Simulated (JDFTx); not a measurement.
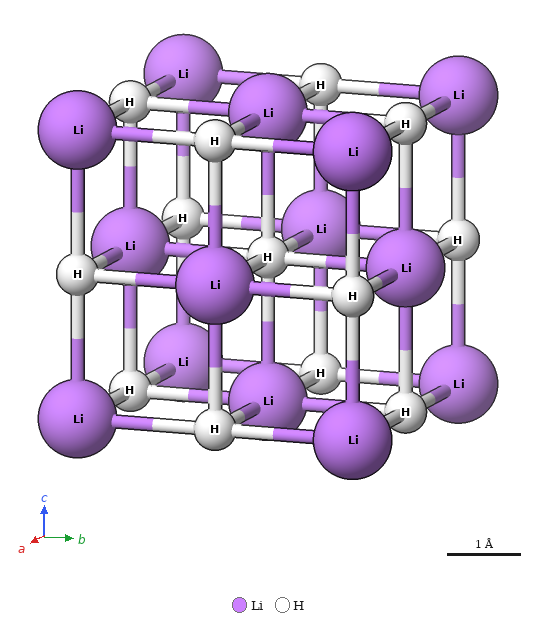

Fig. 1: The structure as given in the input (ball-and-stick view of the cell 4 times as large as that of the calculation, set on its symmetry axes, seen slightly off an axis). An atom can appear more than once, as a periodic image. Near neighbours in the periodic cell (some may lie outside the picture): Li has 6 H at 2.04 Å; H has 6 Li at 2.04 Å.

## Band-structure run, with input and output: LiH

LiH (Fm-3m, 2 atoms in the cell), computed with Kohn-Sham DFT of a periodic cell, PBEsol, PseudoDojo-SR-PBEsol-0.4.1-standard, no spin polarisation (JDFTx 1.7.0 (patched build)).

The structure derives from an entry of the Crystallography Open Database.

**Input file**
```
lattice Face-Centered Cubic 7.6977993687
coords-type Lattice
ion Li     0.0000000000     0.0000000000     0.0000000000 1
ion H      0.5000000000     0.5000000000     0.5000000000 1

ion-species pseudo/Li.upf
ion-species pseudo/H.upf
elec-cutoff 37 296
elec-ex-corr gga-PBEsol
elec-smearing Fermi 0.0018374661
elec-n-bands 7
electronic-minimize nIterations 30 energyDiffThreshold 1e-06
davidson-band-ratio 1.3
forces-output-coords Cartesian
include path.kpoints
symmetries none
fix-electron-density run.$VAR

dump-name bands.$VAR
dump End Ecomponents EigStats BandEigs Kpoints Forces
```

**File path.kpoints**
```
kpoint +0.0000000000 +0.0000000000 +0.0000000000 0.020000000000
kpoint +0.0714285714 +0.0000000000 +0.0714285714 0.020000000000
kpoint +0.1428571429 +0.0000000000 +0.1428571429 0.020000000000
kpoint +0.2142857143 +0.0000000000 +0.2142857143 0.020000000000
kpoint +0.2857142857 +0.0000000000 +0.2857142857 0.020000000000
kpoint +0.3571428571 +0.0000000000 +0.3571428571 0.020000000000
kpoint +0.4285714286 +0.0000000000 +0.4285714286 0.020000000000
kpoint +0.5000000000 +0.0000000000 +0.5000000000 0.020000000000
kpoint +0.5000000000 +0.0833333333 +0.5833333333 0.020000000000
kpoint +0.5000000000 +0.1666666667 +0.6666666667 0.020000000000
kpoint +0.5000000000 +0.2500000000 +0.7500000000 0.020000000000
kpoint +0.4375000000 +0.3125000000 +0.7500000000 0.020000000000
kpoint +0.3750000000 +0.3750000000 +0.7500000000 0.020000000000
kpoint +0.3281250000 +0.3281250000 +0.6562500000 0.020000000000
kpoint +0.2812500000 +0.2812500000 +0.5625000000 0.020000000000
kpoint +0.2343750000 +0.2343750000 +0.4687500000 0.020000000000
kpoint +0.1875000000 +0.1875000000 +0.3750000000 0.020000000000
kpoint +0.1406250000 +0.1406250000 +0.2812500000 0.020000000000
kpoint +0.0937500000 +0.0937500000 +0.1875000000 0.020000000000
kpoint +0.0468750000 +0.0468750000 +0.0937500000 0.020000000000
kpoint +0.0000000000 +0.0000000000 +0.0000000000 0.020000000000
kpoint +0.0833333333 +0.0833333333 +0.0833333333 0.020000000000
kpoint +0.1666666667 +0.1666666667 +0.1666666667 0.020000000000
kpoint +0.2500000000 +0.2500000000 +0.2500000000 0.020000000000
kpoint +0.3333333333 +0.3333333333 +0.3333333333 0.020000000000
kpoint +0.4166666667 +0.4166666667 +0.4166666667 0.020000000000
kpoint +0.5000000000 +0.5000000000 +0.5000000000 0.020000000000
kpoint +0.5250000000 +0.4500000000 +0.5250000000 0.020000000000
kpoint +0.5500000000 +0.4000000000 +0.5500000000 0.020000000000
kpoint +0.5750000000 +0.3500000000 +0.5750000000 0.020000000000
kpoint +0.6000000000 +0.3000000000 +0.6000000000 0.020000000000
kpoint +0.6250000000 +0.2500000000 +0.6250000000 0.020000000000
kpoint +0.5625000000 +0.2500000000 +0.6875000000 0.020000000000
kpoint +0.5000000000 +0.2500000000 +0.7500000000 0.020000000000
kpoint +0.5000000000 +0.2916666667 +0.7083333333 0.020000000000
kpoint +0.5000000000 +0.3333333333 +0.6666666667 0.020000000000
kpoint +0.5000000000 +0.3750000000 +0.6250000000 0.020000000000
kpoint +0.5000000000 +0.4166666667 +0.5833333333 0.020000000000
kpoint +0.5000000000 +0.4583333333 +0.5416666667 0.020000000000
kpoint +0.5000000000 +0.5000000000 +0.5000000000 0.020000000000
kpoint +0.4791666667 +0.4791666667 +0.5416666667 0.020000000000
kpoint +0.4583333333 +0.4583333333 +0.5833333333 0.020000000000
kpoint +0.4375000000 +0.4375000000 +0.6250000000 0.020000000000
kpoint +0.4166666667 +0.4166666667 +0.6666666667 0.020000000000
kpoint +0.3958333333 +0.3958333333 +0.7083333333 0.020000000000
kpoint +0.3750000000 +0.3750000000 +0.7500000000 0.020000000000
kpoint +0.6250000000 +0.2500000000 +0.6250000000 0.020000000000
kpoint +0.5833333333 +0.1666666667 +0.5833333333 0.020000000000
kpoint +0.5416666667 +0.0833333333 +0.5416666667 0.020000000000
kpoint +0.5000000000 +0.0000000000 +0.5000000000 0.020000000000
```

Launch command:
```bash
jdftx -c 1 -i bands.in -o bands.out
```

**What the program printed**
```
*************** JDFTx 1.7.0 (patched build) ***************

Input parsed successfully to the following command list (including defaults):
[... the input with its defaults ...]

---------- Initializing the Grid ----------
R =
[            0       3.8489       3.8489  ]
[       3.8489            0       3.8489  ]
[       3.8489       3.8489            0  ]
unit cell volume = 114.035
G =
[  -0.816231   0.816231   0.816231  ]
[   0.816231  -0.816231   0.816231  ]
[   0.816231   0.816231  -0.816231  ]
Minimum fftbox size, Smin = [  44  44  44  ]
Chosen fftbox size, S = [  48  48  48  ]

---------- Initializing tighter grid for wavefunction operations ----------
R =
[            0       3.8489       3.8489  ]
[       3.8489            0       3.8489  ]
[       3.8489       3.8489            0  ]
unit cell volume = 114.035
G =
[  -0.816231   0.816231   0.816231  ]
[   0.816231  -0.816231   0.816231  ]
[   0.816231   0.816231  -0.816231  ]
Minimum fftbox size, Smin = [  32  32  32  ]
Chosen fftbox size, S = [  32  32  32  ]

---------- Exchange Correlation functional ----------
Initalized PBEsol GGA exchange.
Initalized PBEsol GGA correlation.

---------- Setting up pseudopotentials ----------
Width of ionic core gaussian charges (only for fluid interactions / plotting) set to 0

Reading pseudopotential file 'pseudo/Li.upf':
  'Li' pseudopotential, 'PBESOL' functional
  Generated using ONCVPSP code by D. R. Hamann
  3 valence electrons, 2 orbitals, 4 projectors, 1001 radial grid points, with lMax = 1
    1S    l: 0   occupation:  2.0   eigenvalue: -1.887917
    2S    l: 0   occupation:  1.0   eigenvalue: -0.103704
  Core radius for overlap checks: 1.34 bohrs.

Reading pseudopotential file 'pseudo/H.upf':
  'H' pseudopotential, 'PBESOL' functional
  Generated using ONCVPSP code by D. R. Hamann
  1 valence electrons, 1 orbitals, 3 projectors, 1001 radial grid points, with lMax = 1
    1S    l: 0   occupation:  1.0   eigenvalue: -0.232696
  Core radius for overlap checks: 0.96 bohrs.

Initialized 2 species with 2 total atoms.

Folded 50 k-points by 1x1x1 to 50 k-points.

---------- Setting up k-points, bands, fillings ----------
No reducable k-points.
Computing the number of bands and number of electrons
Calculating initial fillings.
nElectrons:   4.000000   nBands: 7   nStates: 50

----- Setting up reduced wavefunction bases (one per k-point) -----
average nbasis = 1225.040 , ideal nbasis = 1225.847

---------- Setting up ewald sum ----------
Optimum gaussian width for ewald sums = 1.748104 bohr.
Real space sum over 1331 unit cells with max indices [  5  5  5  ]
Reciprocal space sum over 2197 terms with max indices [  6  6  6  ]

---------- Allocating electronic variables ----------
Reading n from file 'run.n' ... done
Initializing wave functions:  linear combination of atomic orbitals
Note: number of bands (7) exceeds available atomic orbitals (3)

----------- Band structure minimization -------------
Minimization will be done independently for each quantum number.

---- Minimization of quantum number:     0  [ +0.0000000 +0.0000000 +0.0000000 ]  0.040000000 ----
BandDavidson: Iter:   0  Eband: +0.098378602637813
BandDavidson: Iter:   1  Eband: +0.071690343319832  dEband: -2.668826e-02
BandDavidson: Iter:   2  Eband: +0.064459422460490  dEband: -7.230921e-03
BandDavidson: Iter:   3  Eband: +0.063615380197996  dEband: -8.440423e-04
[... 497 lines of inner loops ...]
BandDavidson: Iter:   3  Eband: +0.019108535591952  dEband: -1.828320e-05
BandDavidson: Iter:   4  Eband: +0.019108009948606  dEband: -5.256433e-07
BandDavidson: Converged (dEband<1.000000e-06)
	FillingsUpdate:  mu: +0.068258021  nElectrons: 4.000000

Dumping 'bands.eigStats' ...
	eMin: -1.591518 at state 20 ( [ +0.000000 +0.000000 +0.000000 ] spin 0 )
	HOMO: +0.016665 at state 7 ( [ +0.500000 +0.000000 +0.500000 ] spin 0 )
	mu  : +0.068258
	LUMO: +0.119270 at state 7 ( [ +0.500000 +0.000000 +0.500000 ] spin 0 )
	eMax: +0.882395 at state 13 ( [ +0.328125 +0.328125 -0.343750 ] spin 0 )
	HOMO-LUMO gap: +0.102604
	Optical gap  : +0.102604 at state 7 ( [ +0.500000 +0.000000 +0.500000 ] spin 0 )
Done!
```

**Results in brief**

```json
{"quantity": "outcome", "value": "converged"}
{"quantity": "space group (tolerance 0.01 Å)", "value": "Fm-3m (225)"}
{"quantity": "electrons treated", "value": "4"}
{"quantity": "gap on the band path", "value": "2.79 eV"}
{"quantity": "hardware", "value": "1 thread of Arm Neoverse V1, 24 GiB of memory available, shared host"}
{"quantity": "wall time", "value": "3.6 s"}
{"quantity": "peak memory", "value": "0.09 GiB"}
```
